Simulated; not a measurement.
**NaF (Fm-3m): the host for defect calculations**

Aim: the runs on the perfect crystal NaF (Fm-3m) that a defect calculation needs first.

Program: an electronic-structure code. Level of theory: plane-wave PAW DFT, PBEsol; relaxation of the host's cell and atoms, in the first sound run; inputs show where later runs differ. Results are calculated unless marked as measured.

## 1. The structure

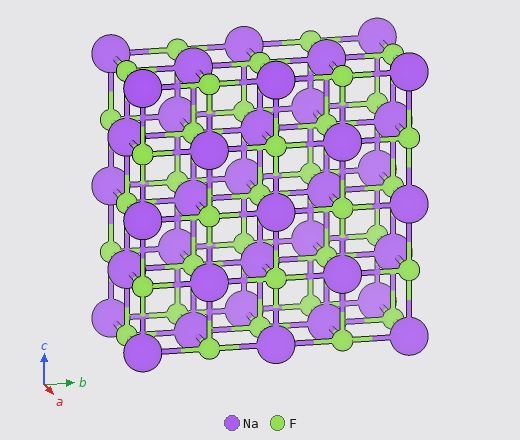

Start, viewed slightly off an axis; sodium purple, fluorine green. 1×2×2 cells are drawn. This picture shows the conventional cell, with its axes. Some periodic images of atoms are drawn too.

## 2. Host cell relaxation

Cell and atoms are relaxed together, until forces and stress fall under their thresholds.

File cell/input.yaml:

```yaml
crystal:
  lattice:
    - [0.0, 2.2858943, 2.2858943]
    - [2.2858943, 0.0, 2.2858943]
    - [2.2858943, 2.2858943, 0.0]
  atoms:
    - { symbol: Na, position: [0.0, 0.0, 0.0] }
    - { symbol: F, position: [0.5, 0.5, 0.5] }
basis:
  ecutwfc: 420
  xc_grid: 2
hamiltonian:
  xc: pbesol
kpoints:
  mp_grid: { grid: [10, 10, 10] }
scf:
  occupations: { method: fixed }
  max_iter: 100
relax:
  f_tol: 0.005
  max_steps: 60
  cell: {}
output:
  forces: true
  stress: true
checkpoint:
  write: "../cell.run"
  compress: false
  write_wavefunctions: false
  write_every: 100000
```

Started as:

```
> dft run input.yaml --threads 32 --pin off --max-ram 84787MiB --backend cpu --events-out ev --progress --plain --runs-dir out
```

Numbers of over 12 decimals in the logs are rounded to 6 here.

The log of the run:

```text
[... repeated set-up lines and file paths are left out, and long positions are rounded to six places ...]
Engine: dft, aarch64-unknown-linux-gnu
Pseudopotentials: kind: paw
Pseudopotential: Na, paw, valence charge 9, recommended cutoff 420 eV (normal), Na.paw
Pseudopotential: F, paw, valence charge 7, recommended cutoff 420 eV (normal), F.paw
Functional definition: PBEsol
  exchange = pbesol_x
  correlation = pbesol_c
Crystal: 2 atoms, lattice volume = 23.889 Å³
Basis set: ecut = 420 eV, 459 PW (Γ), exchange–correlation on 48×48×48 points (8 copies of the dense FFT grid, shifted against one another)
Bands: 12, of which v1, the nominal top of the filled ones, is band 8 counted from 1 (7 counted from 0)
Symmetry: 48 space group operations
Space group: Fm-3m (ITA 225), of the structure as read, at distance tolerance 2.9e-5 Å
k-points: 47 of 1000
Non-local potential: Na, projectors of the file, l = 0: 3, l = 1: 2, l = 2: 1
Non-local potential: F, projectors of the file, l = 0: 2, l = 1: 2, l = 2: 1
PAW form: soft (Blöchl's): semilocal exchange-correlation on the pseudo side does not see the compensation charge
PAW frozen core: Na, regenerated for the run's functional, and the local potential with it (the file was generated under x = pbe(κ = 0.804, μ = 0.219515), c = pbe(β = 0.066725))
PAW frozen core: F, regenerated for the run's functional, and the local potential with it (the file was generated under x = pbe(κ = 0.804, μ = 0.219515), c = pbe(β = 0.066725))
PAW one-centre angular grid: Na, 110 points (default); XC on 64 Gauss nodes
PAW one-centre angular grid: F, 110 points (default); XC on 64 Gauss nodes
Initial density: superposition of atomic densities (neutral atoms: chi_scale 0, normalization atom), corrected by the library's trained network
Initial wavefunctions: pseudopotential atomic-orbital guess
Functional: x = pbesol(κ = 0.804, μ = 0.123457), c = pbesol(β = 0.046)
SCF iter   1: F=—  HF=-2278.924548 eV  |Δ(HF+E_count)|=         —  Δρ=1.20e-2  dr2=2.06e-2  Hψ=2743
preconditioner: auto → none  [insulator: Δε(μ)=6.236 eV  Ē_g=26.407 eV  n_scr=8 (ndim 8)  ℏωp=28.4 eV  f_vac=0.106  ε∞_Penn≈2.2]
SCF iter   2: F=—  HF=-2278.917927 eV  |Δ(HF+E_count)|=   6.62e-3  Δρ=4.95e-3  dr2=3.17e-3  Hψ=1205
SCF iter   3: F=—  HF=-2278.916941 eV  |Δ(HF+E_count)|=   9.86e-4  Δρ=4.96e-4  dr2=4.06e-5  Hψ=797
SCF iter   4: F=—  HF=-2278.916943 eV  |Δ(HF+E_count)|=   1.21e-6  Δρ=1.28e-4  dr2=9.21e-7  Hψ=940
SCF iter   5: F=—  HF=-2278.916946 eV  |Δ(HF+E_count)|=   3.08e-6  Δρ=5.30e-5  dr2=4.74e-7  Hψ=893
SCF iter   6: F=-2278.916945 eV  HF=-2278.916945 eV  |Δ(HF+E_count)|=   9.90e-8  Δρ=6.95e-6  dr2=7.85e-9  Hψ=1948
SCF 1 converged in 6 iterations: F = -2278.916945 eV  dr2 = 7.85e-9
  greatest PAW one-centre occupation: 0.999 electrons in one spin orbital (limit 2), on the Na atom at site 0 (counted from 0), in its partial waves of l = 0
relax step   1: F+E_penalty+E_count = -2278.91694549 eV  Δ(F+E_penalty+E_count) = +0.000e0 eV  max|allowed force component| = 1.806e-29 eV/Å  Δτ_max = 0.0000 Å  P = +1.976 GPa  Ω = 23.889 Å³  (6 SCF iters, dr2 threshold 1.00e-7 eV, accepted)
[... the SCF cycles and remarks between the steps are left out from here to the last step ...]
relax step   2: F+E_penalty+E_count = -2278.91889523 eV  Δ(F+E_penalty+E_count) = -1.950e-3 eV  max|allowed force component| = 1.376e-29 eV/Å  Δτ_max = 0.0000 Å  P = +1.207 GPa  Ω = 24.182 Å³  energy of the carried Pulay correction = -9.538e-4 eV  (5 SCF iters, dr2 threshold 2.00e-7 eV, accepted)
relax step   3: F+E_penalty+E_count = -2278.91919530 eV  Δ(F+E_penalty+E_count) = -3.001e-4 eV  max|allowed force component| = 9.549e-30 eV/Å  Δτ_max = 0.0000 Å  P = +0.038 GPa  Ω = 24.657 Å³  energy of the carried Pulay correction = -2.476e-3 eV  (5 SCF iters, dr2 threshold 2.00e-7 eV, accepted)
relax step   4: F+E_penalty+E_count = -2278.92224446 eV  Δ(F+E_penalty+E_count) = -3.049e-3 eV  max|allowed force component| = 1.073e-29 eV/Å  Δτ_max = 0.0000 Å  P = +0.279 GPa  Ω = 24.657 Å³  stress off target by 2.79e-1 GPa  SCF on the basis re-selected at this cell (its energy is not comparable with the rows above)  (7 SCF iters)
relax step   5: F+E_penalty+E_count = -2278.92198576 eV  Δ(F+E_penalty+E_count) = +2.587e-4 eV  max|allowed force component| = 7.724e-30 eV/Å  Δτ_max = 0.0000 Å  P = +0.035 GPa  Ω = 24.773 Å³  energy of the carried Pulay correction = -3.718e-4 eV  (4 SCF iters, dr2 threshold 1.95e-7 eV, accepted)
iter 1 solved again at ethr=4.62e-7 eV; its pass at ethr=3.10e-3 eV (dr2=7.39e-5 eV) is discarded
SCF iter   1: F=—  HF=-2278.922437 eV  |Δ(HF+E_count)|=         —  Δρ=4.84e-5  dr2=1.76e-7  Hψ=4170
SCF iter   2: F=—  HF=-2278.922452 eV  |Δ(HF+E_count)|=   1.48e-5  Δρ=2.86e-5  dr2=1.03e-7  Hψ=940
SCF iter   3: F=—  HF=-2278.922452 eV  |Δ(HF+E_count)|=   6.76e-9  Δρ=1.38e-5  dr2=1.18e-8  Hψ=706
SCF iter   4: F=—  HF=-2278.922452 eV  |Δ(HF+E_count)|=   6.69e-9  Δρ=3.35e-6  dr2=1.13e-9  Hψ=813
SCF iter   5: F=—  HF=-2278.922452 eV  |Δ(HF+E_count)|=  3.71e-10  Δρ=1.06e-6  dr2=1.44e-10  Hψ=925
SCF iter   6: F=-2278.922452 eV  HF=-2278.922452 eV  |Δ(HF+E_count)|=  6.37e-12  Δρ=8.53e-8  dr2=1.28e-12  Hψ=2500
SCF 6 converged in 6 iterations: F = -2278.922452 eV  dr2 = 1.28e-12
relax step   6: F+E_penalty+E_count = -2278.92245198 eV  Δ(F+E_penalty+E_count) = -4.662e-4 eV  max|allowed force component| = 7.305e-30 eV/Å  Δτ_max = 0.0000 Å  P = +0.049 GPa  Ω = 24.773 Å³  stress off target by 4.93e-2 GPa  SCF on the basis re-selected at this cell (its energy is not comparable with the rows above)  (6 SCF iters)
basis re-selected at this cell: Δ(F+E_penalty+E_count) = -4.662e-4 eV, ΔP = +0.014 GPa vs the last step (what re-selecting the basis moved, of the pressure what is left beyond the Pulay correction that the steps carried, after the strain that the cell walked [...]
SCF converged after 6 iterations
Free energy (F): -2278.922452 eV
Harris-Foulkes:  -2278.922452 eV  (|F-HF|=1.36e-12)
Internal energy: -2278.922452 eV  (E = F + TS)
E sigma→0 (E₀):  -2278.922452 eV
Fermi energy:    0.957820 eV
--- Per-component energies (eV) ---
  E_band       = -232.512243
  E_kinetic    = 328.479938
  E_local      = -1688.666612  (includes V_loc(G=0)·N_el)
  E_nonlocal   = 189.835809
  E_hartree    = 597.433415
  E_xc         = -118.097526
  E_vxc        = -152.460278  (∫ρ·V_xc dr)
  E_paw        = -447.020866  (= ΣΔE_a)
  E_vpaw       = -104.569925  (= ΣTr[D̂ρ^β])
  E_aug_tail   = 0.001978  (compensation charges beyond the density's cutoff)
  E_ewald      = -1140.985725
  E_core_change = 0.097136  (= ΣΔE_core)
  E_smearing   = -0.000000  (= −TS)
  E_closure    = 0.000000  (closes the sum)
  Σ components = -2278.922452   (vs F -2278.922452, Δ=0.00e0)
--- Forces (eV/Å), atoms counted from 1 ---
  atom   1  Na    -0.00000000    -0.00000000     0.00000000
  atom   2  F      0.00000000    -0.00000000     0.00000000
  max |Σ_I F_I| component: 1.48e-29 eV/Å
--- Stress (GPa, compression-positive) ---
        0.049266      -0.000000      -0.000000
       -0.000000       0.049266      -0.000000
       -0.000000      -0.000000       0.049266
  P = ⅓ Tr σ = 0.0493 GPa (0.493 kbar)
--- Relaxed structure (4 steps of the walk, 4 accepted, 2 SCFs on fresh bases) ---
  F+E_penalty+E_count = -2278.92245198 eV   max|allowed force component| = 7.305e-30 eV/Å   (the final SCF, on the basis selected at the relaxed cell)
  cell:  # Å, volume = 24.7730 Å³
    - [0, 2.313748, 2.313748]
    - [2.313748, 0, 2.313748]
    - [2.313748, 2.313748, 0]
  atoms:
    - { symbol: Na, position: [0, 0, 0] }
    - { symbol: F, position: [0.5, 0.5, 0.5] }
```

Run time: 0.94 s. Hardware: 32 threads of Arm Neoverse V2, shared host; peak memory 0.12 GiB.

The steps of the relaxation:

```tsv
step	energy less that of the first step (eV)	largest force component (eV/Å)	pressure (GPa)	volume (Å³)
1	0.0000	0.0000	1.98	23.89
2	-0.0019	0.0000	1.21	24.18
3	-0.0023	0.0000	0.04	24.66
4	-0.0053	0.0000	0.28	24.66
5	-0.0050	0.0000	0.04	24.77
6*	-0.0055	0.0000	0.05	24.77
```

Relaxation steps marked * repeat the geometry before them on a plane-wave basis chosen anew for their cell, so energy and pressure can jump there. The log counts 2 steps on a newly chosen plane-wave basis, not all of them marked here; energy and pressure can jump at such steps.

The run keeps the 48 symmetry operations that it works with, so distortions that break them were not tested.

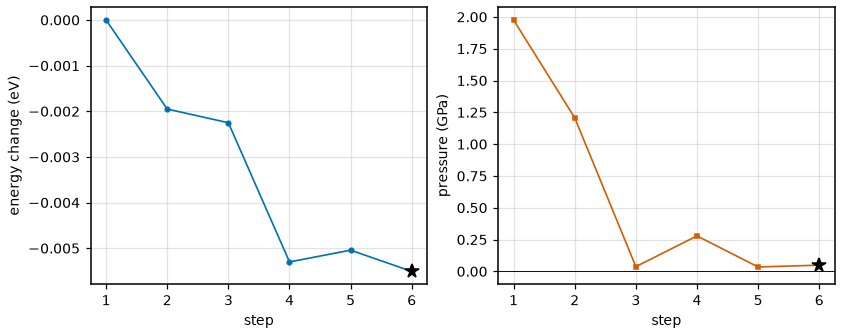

Energy and pressure along the relaxation. Stars mark steps on a basis chosen anew.

```tsv
conventional cell, symmetrised	before	after	change
a (Å)	4.572	4.627	+1.2 %
b (Å)	4.572	4.627	+1.2 %
c (Å)	4.572	4.627	+1.2 %
volume (Å³/atom)	11.94	12.39	+3.7 %
```

Final coordinates:

```xyz
2
Lattice="0.0000 2.3137 2.3137 2.3137 0.0000 2.3137 2.3137 2.3137 0.0000" Properties=species:S:1:pos:R:3 pbc="T T T"
Na    0.0000    0.0000    0.0000
F     2.3137    2.3137    2.3137
```

This step gave:

| Property | Result |
| --- | --- |
| pressure | 0.04927 GPa |

The relaxation ends with a pressure of 0.05 GPa.

## 3. Dielectric tensors of the host

The response to a uniform electric field gives the electronic dielectric tensor.

This step: plane-wave PAW DFPT, PBEsol; dielectric tensors, Born charges and zone-centre modes of the host.

File eps/input.yaml:

```yaml
crystal:
  lattice:
    - [0.0, 2.3137478706, 2.3137478706]
    - [2.3137478706, 0.0, 2.3137478706]
    - [2.3137478706, 2.3137478706, 0.0]
  atoms:
    - { symbol: Na, position: [0.0, 0.0, 0.0] }
    - { symbol: F, position: [0.5, 0.5, 0.5] }
basis:
  ecutwfc: 420
hamiltonian:
  xc: pbesol
kpoints:
  mp_grid: { grid: [9, 9, 9] }
scf:
  occupations: { method: fixed }
  max_iter: 100
phonons:
  method: dfpt
  dielectric: true
  rigid_motions: translations
```

The log of the run:

```text
[...]
Crystal: 2 atoms, lattice volume = 24.773 Å³
Basis set: ecut = 420 eV, 531 PW (Γ), exchange–correlation on 48×48×48 points (8 copies of the dense FFT grid, shifted against one another)
Bands: 12, of which v1, the nominal top of the filled ones, is band 8 counted from 1 (7 counted from 0)
[... 1 set-up line as in the run before ...]
k-points: 75 of 729 (irreducible under 8 space group operations, time reversal used)
[...]
SCF iter   1: F=—  HF=-2278.929728 eV  |Δ(HF+E_count)|=         —  Δρ=1.16e-2  dr2=2.01e-2  Hψ=4370
[...]
SCF iter   8: F=-2278.922375 eV  HF=-2278.922375 eV  |Δ(HF+E_count)|=  4.32e-11  Δρ=4.46e-8  dr2=3.36e-13  Hψ=4645
SCF 1 converged in 8 iterations: F = -2278.922375 eV  dr2 = 3.36e-13
[...]
NSCF: frozen V_eff on 5 k-points
DFPT response loops at Γ: preconditioner auto → none (the input reference at scf.mixing.eps_inf says where Resta's filter doesn't serve); β = 0.50; Broyden in place of MSR1
SCF converged after 8 iterations
Free energy (F): -2278.922375 eV
[...]
Internal energy: -2278.922375 eV  (E = F + TS)
E sigma→0 (E₀):  -2278.922375 eV
Fermi energy:    0.957797 eV
[...]
--- Band table (eV; the first three rows and the last of 75) ---
  k-point 0: bands = [... 4 lower, -17.8012, 0.9578, 0.9578, 0.9578, 7.1617, 19.8199, 19.8199, 19.8199]
  k-point 1: bands = [... 4 lower, -17.6256, 0.7137, 0.9271, 0.9271, 7.6027, 18.3015, 20.0132, 20.0132]
  [... further k-points left out ...]
--- Phonons (Γ-DFPT): 2 representative perturbations + reference, on 75 of 729 k-points (Σ response iterations 7) ---
  k mesh reduced under 8 symmetry operations, with k and −k counted as one. Each operation leaves every solved perturbation unchanged. A smaller set is not considered because the run solves the response to a homogeneous field
  ASR residual: 1.807e-5 → 0.000e0 eV/Å²; symmetrization residual: 1.231e-6 eV/Å²
  ASR residual per site (eV/Å²): 1.81e-5 9.96e-6
  Γ frequencies (cm⁻¹): 0.00 0.00 0.00 239.98 239.98 239.98
  ε∞ (high-frequency dielectric tensor):
        1.895311     0.000000    -0.000000
        0.000000     1.895311    -0.000000
       -0.000000     0.000000     1.895311
  ε⁰ (static dielectric tensor: ions relaxed, cell fixed):
        5.290485     0.000000    -0.000000
        0.000000     5.290485     0.000000
       -0.000000     0.000000     5.290485
  ε⁰ − ε∞ (ionic part):
        3.395174    -0.000000    -0.000000
       -0.000000     3.395174     0.000000
       -0.000000     0.000000     3.395174
  softest optical mode at Γ: 239.98 cm⁻¹; the repairs (sum rule, projections) moved no ω² at Γ by more than (0.57 cm⁻¹)²
  Born effective charges Z* (e; rows j = field, columns β = displacement):
    site 0:
         1.01190   -0.00000    0.00000
         0.00000    1.01190    0.00000
         0.00000   -0.00000    1.01190
    site 1:
        -1.01190    0.00000    0.00000
         0.00000   -1.01190   -0.00000
         0.00000    0.00000   -1.01190
  Z* charge neutrality: 3.889e-5 e pre-enforcement
  k-mesh period / interband length: 29.4 Å / 0.88 Å = 33.37 at k = (0.0000, 0.0000, 0.0000), direct gap 6.204 eV — 14 or more, which is no proof of convergence
  optical modes at Γ without the LO–TO term, one row a degenerate level:
      ω (cm⁻¹)  modes    IR ((D/Å)²/amu)
        239.98      3             6.8129
  optical modes at Γ + LO–TO along q̂ = [1.0000, 0.0000, 0.0000]:
      ω (cm⁻¹)  modes    IR ((D/Å)²/amu)
        239.98      2             4.5420
        400.93      1             2.2710
  optical modes at Γ + LO–TO along q̂ = [0.0000, 1.0000, 0.0000]:
      ω (cm⁻¹)  modes    IR ((D/Å)²/amu)
        239.98      2             4.5420
        400.93      1             2.2710
  optical modes at Γ + LO–TO along q̂ = [0.0000, 0.0000, 1.0000]:
      ω (cm⁻¹)  modes    IR ((D/Å)²/amu)
        239.98      2             4.5420
        400.93      1             2.2710
```

Elapsed: 1.1 s, on 32 threads; peak memory 0.17 GiB; 16 s of CPU time.

The column dr2 measures how far the density is from self-consistency, as an energy; F and HF (Harris–Foulkes) agree once it is small.

Electronic dielectric tensor:

```
1.90 0.00 0.00
0.00 1.90 0.00
0.00 0.00 1.90
```

Static dielectric tensor:

```
5.29 0.00 0.00
0.00 5.29 0.00
0.00 0.00 5.29
```

The electronic dielectric tensor is isotropic, 1.90. The static dielectric tensor is isotropic, 5.29.

## 4. Summary of results

| Property | Result |
| --- | --- |
| primitive cell vectors, lengths | 3.272, 3.272, 3.272 Å |
| electronic dielectric constant | 1.90 |
| static dielectric constant | 5.29 |
| gap on the k-mesh of the response run (PBEsol) | 6.20 eV |

**Reading.** The cell grew by 3.7 % in volume. The k-mesh can miss the band edges, so this gap is an upper bound at this level. All at zero temperature.

[Logs are printed without paths, hosts, clocks, repeated set-up lines and the standing remarks that a program may print on its own settings, such as how far it seeks lower states.]

[Hosts, paths, dates, database ids (printed as entryN), source tags and the programs' standing remarks are cut or masked in the printed files.]

[Runs of the host that timed out are not shown.]

[For some hosts the program warned that the k-mesh of the response run may be too coarse for force constants and the static dielectric constant; such warnings are not always shown.]
